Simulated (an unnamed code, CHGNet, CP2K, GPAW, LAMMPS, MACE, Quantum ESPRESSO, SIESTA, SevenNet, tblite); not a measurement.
**CP2K on water on Al(100) at 300 K (96 atoms): settings against a plane-wave reference**

Wanted: CP2K inputs and outputs for water on Al(100) at 300 K (96 atoms), checked against a plane-wave reference.

Method: the method is named at each step, in CP2K 2026.2.

## (1) The structure

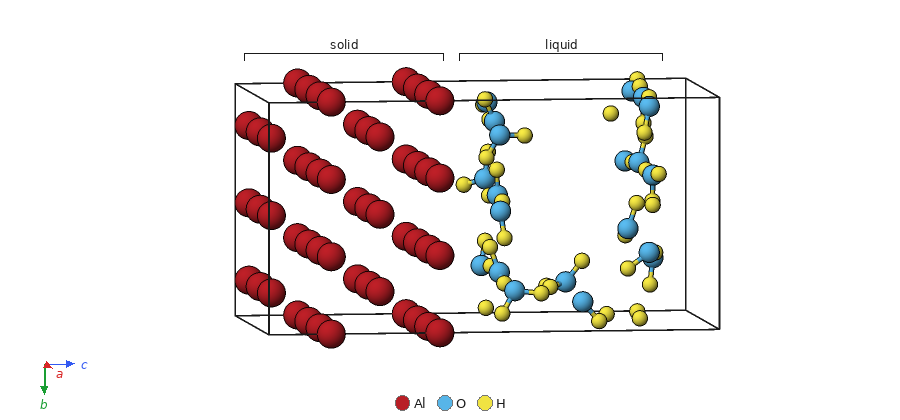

The starting structure, seen from the side, with the c axis across the page (aluminium red, oxygen blue, hydrogen yellow). Bonds to atoms that aren't drawn are left out. Some periodic images of atoms are drawn too.

The cell holds 96 atoms: 36 Al, 20 O and 40 H. Its edges and angles: a = 8.591 Å, b = 8.591 Å, c = 16.805 Å, α = 90.0°, β = 90.0°, γ = 90.0°. It derives from Al (Al(100), 4 layers of 3 x 3 atoms, a = 4.05 A). 20 H2O placed at random, at 0.997 g/cm³, on a fixed slab of Al(100), 4 layers of 3 x 3 atoms, a = 4.05 Å, filling the gap to the slab's periodic image; overlaps pushed apart, then 10 ps at 400 K with 12-6 metals of Heinz, Vaia, Farmer and Naik (J. Phys. Chem. C 112, 17281 (2008)); SPC/E water (Berendsen, Grigera and Straatsma, J. Phys. Chem. 91, 6269 (1987)). Snapshot after 20 ps at 300 K and fixed volume. Regions: solid, 36 atoms (36 Al); liquid, 60 atoms (20 O and 40 H). The structure's axis is c.

The yardstick, on the same geometry:

```
method                 : Kohn-Sham DFT, PBE, PAW, plane waves (unnamed code); cutoff 420 eV, Γ point, fermi-dirac smearing of 0.05 eV; PAW set soft_2
r.m.s. force component : 0.5394 eV/Å
longest force          : 1.726 eV/Å
pressure               : -0.3417 GPa
SCF cycles             : 14
time                   : 7.2 s on 8 threads of Arm Neoverse V2, shared host
CPU time               : 46 s
```

## (2) PBE, DZVP-MOLOPT-SR, 600/50 Ry, diagonalisation

Method: Kohn-Sham DFT, PBE, GTH-PBE pseudopotentials, Gaussian and plane waves, DZVP-MOLOPT-SR-GTH, diagonalisation.

The input, input.inp:

```
&GLOBAL
  PROJECT cell
  RUN_TYPE ENERGY_FORCE
  PRINT_LEVEL LOW
&END GLOBAL
&FORCE_EVAL
  METHOD QS
  STRESS_TENSOR ANALYTICAL
  &DFT
    BASIS_SET_FILE_NAME BASIS_MOLOPT
    POTENTIAL_FILE_NAME GTH_POTENTIALS
    &MGRID
      CUTOFF 600
      REL_CUTOFF 50
      NGRIDS 5
    &END MGRID
    &QS
      EPS_DEFAULT 1.0E-12
    &END QS
    &SCF
      SCF_GUESS ATOMIC
      EPS_SCF 1.0E-06
      MAX_SCF 200
      ADDED_MOS 37
      &DIAGONALIZATION
        ALGORITHM STANDARD
      &END DIAGONALIZATION
      &SMEAR ON
        METHOD FERMI_DIRAC
        ELECTRONIC_TEMPERATURE [K] 580
      &END SMEAR
      &MIXING
        METHOD BROYDEN_MIXING
        ALPHA 0.15
        NBROYDEN 8
      &END MIXING
      &PRINT
        &RESTART OFF
        &END RESTART
      &END PRINT
    &END SCF
    &XC
      &XC_FUNCTIONAL PBE
      &END XC_FUNCTIONAL
    &END XC
    &PRINT
      &MULLIKEN ON
      &END MULLIKEN
      &LOWDIN ON
      &END LOWDIN
      &MO ON
        EIGENVALUES T
        OCCUPATION_NUMBERS T
        MO_INDEX_RANGE 123 146
        &EACH
          QS_SCF 0
        &END EACH
        ADD_LAST NUMERIC
      &END MO
    &END PRINT
  &END DFT
  &SUBSYS
    &CELL
      A 8.59135 0.00000 0.00000
      B 0.00000 8.59135 0.00000
      C 0.00000 0.00000 16.80510
    &END CELL
    &TOPOLOGY
      COORD_FILE_NAME structure.xyz
      COORD_FILE_FORMAT XYZ
    &END TOPOLOGY
    &KIND Al
      BASIS_SET DZVP-MOLOPT-SR-GTH-q3
      POTENTIAL GTH-PBE-q3
    &END KIND
    &KIND O
      BASIS_SET DZVP-MOLOPT-SR-GTH-q6
      POTENTIAL GTH-PBE-q6
    &END KIND
    &KIND H
      BASIS_SET DZVP-MOLOPT-SR-GTH-q1
      POTENTIAL GTH-PBE-q1
    &END KIND
  &END SUBSYS
  &PRINT
    &FORCES ON
    &END FORCES
    &STRESS_TENSOR ON
    &END STRESS_TENSOR
  &END PRINT
&END FORCE_EVAL
```

The input, structure.xyz:

```xyz
96

Al 1.43192 1.43192 0.00000
Al 4.29568 1.43192 0.00000
Al 7.15952 1.43192 0.00000
Al 1.43192 4.29568 0.00000
Al 4.29568 4.29568 0.00000
Al 7.15952 4.29568 0.00000
Al 1.43192 7.15952 0.00000
Al 4.29568 7.15952 0.00000
Al 7.15952 7.15952 0.00000
Al 0.00000 0.00000 2.02501
Al 2.86384 0.00000 2.02501
Al 5.72760 0.00000 2.02501
Al 0.00000 2.86384 2.02501
Al 2.86384 2.86384 2.02501
Al 5.72760 2.86384 2.02501
Al 0.00000 5.72760 2.02501
Al 2.86384 5.72760 2.02501
Al 5.72760 5.72760 2.02501
Al 1.43192 1.43192 4.05003
Al 4.29568 1.43192 4.05003
Al 7.15952 1.43192 4.05003
Al 1.43192 4.29568 4.05003
Al 4.29568 4.29568 4.05003
Al 7.15952 4.29568 4.05003
Al 1.43192 7.15952 4.05003
Al 4.29568 7.15952 4.05003
Al 7.15952 7.15952 4.05003
Al 0.00000 0.00000 6.07504
Al 2.86384 0.00000 6.07504
Al 5.72760 0.00000 6.07504
Al 0.00000 2.86384 6.07504
Al 2.86384 2.86384 6.07504
Al 5.72760 2.86384 6.07504
Al 0.00000 5.72760 6.07504
Al 2.86384 5.72760 6.07504
Al 5.72760 5.72760 6.07504
O 5.60818 0.21831 14.10049
H 6.60202 0.12930 14.16620
H 5.35679 1.18535 14.13981
O 3.00998 2.83858 14.31156
H 2.82338 1.89628 14.58935
H 3.98312 3.03498 14.43155
O 1.14557 3.53242 8.83478
H 0.46325 3.80141 8.15484
H 1.12126 2.54020 8.95678
O 6.47668 4.29817 8.64656
H 5.53833 4.01388 8.84335
H 6.56130 5.28531 8.78235
O 4.34714 6.73674 8.91040
H 4.34087 5.79813 8.56556
H 5.28944 7.06793 8.95846
O 5.92717 3.07089 14.40516
H 6.91672 2.94778 14.47944
H 5.71050 4.04696 14.42163
O 2.30179 5.34708 14.00739
H 2.34578 4.40049 14.32685
[... 36 atom lines left out ...]
H 4.38425 5.98516 14.42970
O 1.31516 0.67949 8.88973
H 0.33042 0.85312 8.89813
H 1.47952 8.28627 8.82957
```

Launch:

```
> OMP_NUM_THREADS=2 cp2k.psmp -i input.inp > output.txt
```

Numbers of over 12 decimals in the logs are rounded to 6 here.

The log of the run:

```text
CP2K| version string:                                       CP2K version 2026.2
 CP2K| Input file name                                                 input.inp
 GLOBAL| Basis set file name                                        BASIS_MOLOPT
 GLOBAL| Potential file name                                      GTH_POTENTIALS
 GLOBAL| Run type                                                   ENERGY_FORCE
 GLOBAL| Total number of message passing processes                             1
 GLOBAL| Number of threads for this process                                    2
 TOTAL NUMBERS AND MAXIMUM NUMBERS
  Total number of            - Atomic kinds:                                   3
                             - Atoms:                                         96
                             - Shell sets:                                    96
                             - Shells:                                       400
                             - Primitive Cartesian functions:                444
                             - Cartesian basis functions:                    984
                             - Spherical basis functions:                    928
  Maximum angular momentum of- Orbital basis functions:                        2
                             - Local part of the GTH pseudopotential:          2
                             - Non-local part of the GTH pseudopotential:      2
 SCF PARAMETERS         Density guess:                                    ATOMIC
                        max_scf:                                             200
                        eps_scf:                                        1.00E-06
                        added MOs                                        37    0
                        Mixing method:                            BROYDEN_MIXING
                                                charge density mixing in g-space
                        Smear method:                                FERMI_DIRAC
                        Electronic temperature [K]:                        580.0
                        Electronic temperature [a.u.]:                  1.84E-03
                        Accuracy threshold:                             1.00E-10
 Extrapolation method: initial_guess
 Number of electrons:                                                        268
 Number of occupied orbitals:                                                134
 Number of molecular orbitals:                                               171
 Number of orbital functions:                                                928
 Number of independent orbital functions:                                    928
 SCF WAVEFUNCTION OPTIMIZATION
  Step     Update method      Convergence         Total energy    Change
     1 NoMix/Diag. 0.15E+00     0.90982992      -417.9371982816 -4.18E+02
     2 Broy./Diag. 0.15E+00     0.20935411      -390.0635779467  2.79E+01
     3 Broy./Diag. 0.15E+00     0.19326780      -407.2766009964 -1.72E+01
     4 Broy./Diag. 0.15E+00     0.05630770      -423.5503635933 -1.63E+01
     5 Broy./Diag. 0.15E+00     0.04768121      -420.4929077875  3.06E+00
     6 Broy./Diag. 0.15E+00     0.07498068      -419.0895857164  1.40E+00
     7 Broy./Diag. 0.15E+00     0.03267746      -417.9776015772  1.11E+00
[...]
25 Broy./Diag. 0.15E+00     0.00000521      -418.3595542259 -1.69E-05
    26 Broy./Diag. 0.15E+00     0.00000179      -418.3595519314  2.29E-06
    27 Broy./Diag. 0.15E+00     0.00000064      -418.3595547948 -2.86E-06
  *** SCF run converged in    27 steps ***
  Electronic density on regular grids:       -267.9999999998        0.0000000002
  Core density on regular grids:              267.9999999996       -0.0000000004
  Total charge density on r-space grids:       -0.0000000001
  Total charge density g-space grids:          -0.0000000001
  Overlap energy of the core charge distribution:               2.80685e-07
  Self energy of the core charge distribution:              -1090.051350
  Core Hamiltonian energy:                                    300.085317
  Hartree energy:                                             484.528492
  Exchange-correlation energy:                               -112.905543
  Electronic entropic energy:                                  -0.016472
  Fermi energy:                                                 0.132946
  Total energy:                                              -418.359555
  Total energy (extrapolated to T->0):                       -418.351319
 MO| EIGENVALUES AND OCCUPATION NUMBERS
 MO|
 MO|  Index      Eigenvalue [a.u.]        Eigenvalue [eV]             Occupation
 MO|    123               0.083002               2.258601               2.000000
 MO|    124               0.083087               2.260925               2.000000
 MO|    125               0.083438               2.270450               2.000000
 MO|    126               0.114844               3.125066               1.999895
 MO|    127               0.118417               3.222278               1.999266
 MO|    128               0.120853               3.288582               1.997238
[...]
MO|    144               0.155492               4.231140               0.000009
 MO|    145               0.156215               4.250822               0.000006
 MO|    146               0.174215               4.740635               0.000000
 MO| Sum:                                                             268.000000
 MO| E(Fermi):            0.132946 a.u.          3.617631 eV
 !-----------------------------------------------------------------------------!
                     Mulliken Population Analysis
 #  Atom  Element  Kind  Atomic population                           Net charge
       1     Al       1          2.833330                              0.166670
       2     Al       1          2.832567                              0.167433
       3     Al       1          2.744346                              0.255654
       4     Al       1          2.788040                              0.211960
       5     Al       1          2.828504                              0.171496
       6     Al       1          2.841062                              0.158938
[...]
# Total charge                            268.000000                  0.000000
 !-----------------------------------------------------------------------------!
 LOWDIN POPULATION ANALYSIS
 #  Atom  Element  Kind  Atomic population                           Net charge
[...]
94     O        2          6.087997                             -0.087997
      95     H        3          1.016689                             -0.016689
      96     H        3          1.035519                             -0.035519
 # Total charge                            268.000000                  0.000000
 ENERGY| Total FORCE_EVAL ( QS ) energy [hartree]           -418.359558
 FORCES| Atomic forces [hartree/bohr]
 FORCES|   Atom     x               y               z               |f|
 FORCES|      1 -1.79268148E-03 -7.26662658E-04  2.65388219E-02   2.66092243E-02
 FORCES|      2  8.88344112E-04 -3.34647830E-03  2.91943281E-02   2.93989263E-02
 FORCES|      3  2.87856483E-03 -4.60874828E-03  2.76990078E-02   2.82269681E-02
 FORCES|      4  2.16362891E-04  1.12474303E-03  2.93851874E-02   2.94075008E-02
 FORCES|      5 -1.74424529E-03 -9.37733459E-04  3.07549742E-02   3.08186660E-02
 FORCES|      6  9.52434569E-04  3.71682186E-03  3.06244395E-02   3.08638655E-02
[...]
FORCES|     94 -4.88960843E-03  5.05538184E-03  9.01569185E-03   1.14345029E-02
 FORCES|     95  1.38308719E-02 -6.55710937E-03 -7.20928475E-03   1.69192933E-02
 FORCES|     96 -1.35067308E-02  4.39018571E-03  1.64287296E-03   1.42970115E-02
 FORCES| Sum    -3.53628600E-05 -5.09321184E-03  6.80967000E-03
 FORCES| Total atomic force                                       8.50374405E-03
 STRESS| Analytical stress tensor [bar]
 STRESS|                        x                   y                   z
 STRESS|      x       -6.14351539546E+02   3.48727614010E+03   9.96226254127E+02
 STRESS|      y        3.48727614010E+03  -4.41773876657E+02   5.60730206277E+03
 STRESS|      z        9.96226254127E+02   5.60730206277E+03  -1.13628164302E+04
 STRESS| 1/3 Trace                                            -4.13964728215E+03
```

Banners, paths, timers and routine set-up lines are dropped from the logs unmarked, and long logs keep their key lines alone; longer cuts are marked.

Numbers from this run, and their distance from the reference:

| Item | Value |
| --- | --- |
| r.m.s. force component | 0.5482 eV/Å |
| r.m.s. difference of force components | 37.32 meV/Å |
| longest difference of force vectors | 166.5 meV/Å |
| force difference over r.m.s. force | 6.919 % |
| slope of forces against the reference's | 1.014 |
| correlation of force components | 0.9978 |
| pressure | -0.414 GPa |
| pressure difference | -0.0723 GPa |

Length of the force difference by element (eV/Å):

```
element  atoms   mean   most
     Al     36  0.037  0.082
      H     40   0.04  0.066
      O     20   0.11   0.17
```

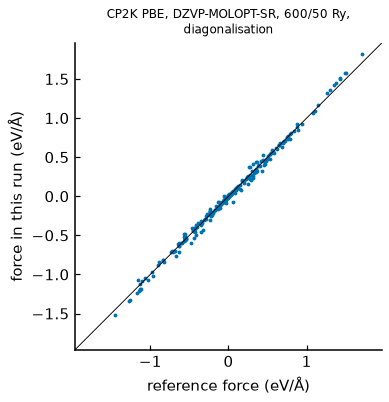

Force components against those of the reference; the line marks equality.

Local excerpt of 9 atoms (numbers count through the whole input) about O88, which bears the longest force; x, y, z are measured from there.

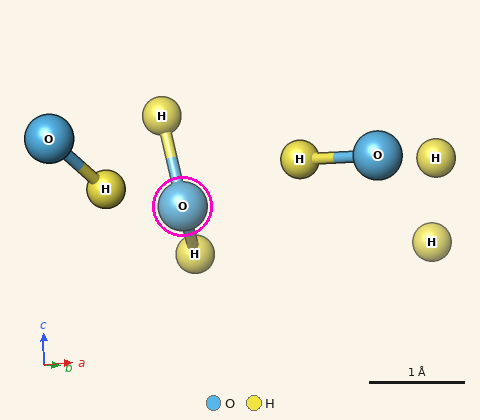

The atoms of the table, within 3.0 Å (arrows a, b, c point along x, y, z); some may hide others; the central atom is ringed.

```
atom      x      y      z  distance (Å)  bonds  Mulliken charge (e)     Fx     Fy  Fz (eV/Å)
 O88   0.00   0.00   0.00          0.00      2                -0.26   0.00  -0.30       1.82
 H89  -0.25   0.05   0.97          1.00      1                 0.18  -0.13   0.45      -1.07
 H90  -0.26   0.85  -0.45          1.00      1                 0.13   0.11  -0.18       0.31
 H95   1.63  -0.55   0.40          1.77      1                 0.13   0.71  -0.34      -0.37
 H69   0.04  -1.98   0.09          1.98      1                 0.14  -0.30  -0.88       0.48
 H45   2.42   1.13   0.46          2.72      1                 0.15  -0.01   1.09      -0.28
 O94   2.62  -0.73   0.39          2.74      2                -0.31  -0.25   0.26       0.46
 O67  -0.22  -2.80   0.59          2.87      2                -0.30  -0.43   0.23      -0.24
 H44   1.77   2.40  -0.34          3.00      1                 0.11   0.30  -0.45       0.32
```

Forces lie 6.9 % from the reference's.

The difference per atom is largest on O (0.11 eV/Å on average, against 0.04 on H).

## (3) PBE, SZV-MOLOPT-SR, 600/50 Ry, diagonalisation

Method: Kohn-Sham DFT, PBE, GTH-PBE pseudopotentials, Gaussian and plane waves, SZV-MOLOPT-SR-GTH, diagonalisation.

input.inp, as its differences from that of step 2:

```diff
@@ -67,8 +67,32 @@
     &END CELL
-    &TOPOLOGY
-      COORD_FILE_NAME structure.xyz
-      COORD_FILE_FORMAT XYZ
-    &END TOPOLOGY
+    &COORD
+      SCALED
+      Al 0.16667 0.16667 0.00000
+      Al 0.50000 0.16667 0.00000
+      Al 0.83334 0.16667 0.00000
+      Al 0.16667 0.50000 0.00000
+      Al 0.50000 0.50000 0.00000
+      Al 0.83334 0.50000 0.00000
+      Al 0.16667 0.83334 0.00000
+      Al 0.50000 0.83334 0.00000
+      Al 0.83334 0.83334 0.00000
+      Al 0.00000 0.00000 0.12050
+      Al 0.33334 0.00000 0.12050
+      Al 0.66667 0.00000 0.12050
+      Al 0.00000 0.33334 0.12050
+      Al 0.33334 0.33334 0.12050
+      Al 0.66667 0.33334 0.12050
+      Al 0.00000 0.66667 0.12050
+      Al 0.33334 0.66667 0.12050
+      Al 0.66667 0.66667 0.12050
+      Al 0.16667 0.16667 0.24100
+      Al 0.50000 0.16667 0.24100
+[... 72 atom lines left out ...]
+      H 0.51031 0.69665 0.85865
+      O 0.15308 0.07909 0.52899
+      H 0.03846 0.09930 0.52949
+      H 0.17221 0.96449 0.52541
+    &END COORD
     &KIND Al
-      BASIS_SET DZVP-MOLOPT-SR-GTH-q3
+      BASIS_SET SZV-MOLOPT-SR-GTH-q3
       POTENTIAL GTH-PBE-q3
@@ -76,3 +100,3 @@
     &KIND O
-      BASIS_SET DZVP-MOLOPT-SR-GTH-q6
+      BASIS_SET SZV-MOLOPT-SR-GTH-q6
       POTENTIAL GTH-PBE-q6
@@ -80,3 +104,3 @@
     &KIND H
-      BASIS_SET DZVP-MOLOPT-SR-GTH-q1
+      BASIS_SET SZV-MOLOPT-SR-GTH-q1
       POTENTIAL GTH-PBE-q1
```

Launch:

```
> OMP_NUM_THREADS=1 cp2k.psmp -i input.inp > output.txt
```

The log of the run:

```text
CP2K| version string:                                       CP2K version 2026.2
 CP2K| Input file name                                                 input.inp
 GLOBAL| Basis set file name                                        BASIS_MOLOPT
 GLOBAL| Potential file name                                      GTH_POTENTIALS
 GLOBAL| Run type                                                   ENERGY_FORCE
 GLOBAL| Total number of message passing processes                             1
 GLOBAL| Number of threads for this process                                    1
[... lines left out ...]
                        Smear method:                                FERMI_DIRAC
[... lines left out ...]
 Number of electrons:                                                        268
[... lines left out ...]
  Step     Update method      Convergence         Total energy    Change
[... lines left out ...]
  *** SCF run converged in    26 steps ***
[... lines left out ...]
  Fermi energy:                                                 0.160812
  Total energy:                                              -415.705864
  Total energy (extrapolated to T->0):                       -415.702474
[... lines left out ...]
 MO| E(Fermi):            0.160812 a.u.          4.375914 eV
[... lines left out ...]
      95     H        3          0.728558                              0.271442
      96     H        3          0.708523                              0.291477
 # Total charge                            268.000000                 -0.000000
 ENERGY| Total FORCE_EVAL ( QS ) energy [hartree]           -415.705832
 FORCES| Atomic forces [hartree/bohr]
 FORCES|   Atom     x               y               z               |f|
 FORCES|      1 -1.43120830E-03 -6.44917280E-04  7.87445111E-03   8.02939947E-03
 FORCES|      2 -5.24759799E-04 -4.59535825E-03  1.17169070E-02   1.25967694E-02
 FORCES|      3  3.82717047E-03 -6.49794462E-03  8.65556537E-03   1.14799534E-02
[...]
FORCES|     95 -3.38203119E-02  4.37005621E-03 -9.44397880E-03   3.53850197E-02
 FORCES|     96 -8.70689505E-04 -4.72813002E-02 -5.10572329E-03   4.75641447E-02
 FORCES| Sum    -1.59144293E-03 -3.67866122E-03  9.03947534E-03
 FORCES| Total atomic force                                       9.88824319E-03
 STRESS| Analytical stress tensor [bar]
 STRESS|                        x                   y                   z
 STRESS|      x        6.24386384439E+04  -6.36999164111E+02   2.14911368224E+03
 STRESS|      y       -6.36999164111E+02   5.97779033260E+04  -1.69337883141E+03
 STRESS|      z        2.14911368224E+03  -1.69337883141E+03   9.13380528675E+04
 STRESS| 1/3 Trace                                             7.11848648791E+04
```

Against the reference:

| Item | Value |
| --- | --- |
| r.m.s. force component | 1.101 eV/Å |
| r.m.s. difference of force components | 1323 meV/Å |
| longest difference of force vectors | 3217 meV/Å |
| force difference over r.m.s. force | 245.3 % |
| slope of forces against the reference's | -0.424 |
| correlation of force components | -0.2077 |
| pressure | 7.119 GPa |
| pressure difference | 7.46 GPa |

This is a coarse setting, run to see what it loses.

Against the first run (6.9 %), the force difference from the reference is 245 %, with 264 basis functions against 928: the smaller basis costs accuracy.

The forces add up to 0.51 eV/Å instead of zero, usually a sign of too coarse a grid.

[end of part 1 of 3]

[Also dropped from logs without a mark: logging warnings of Python, and SIESTA's first energy breakdown and zero terms.]

[Logs are printed without paths, hosts, clocks, repeated set-up lines and the standing remarks that a program may print on its own settings, such as how far it seeks lower states.]

[Hosts, paths, dates, database ids (printed as entryN), source tags and the programs' standing remarks are cut or masked in the printed files.]

[This study's Quantum ESPRESSO runs used version 7.5.]
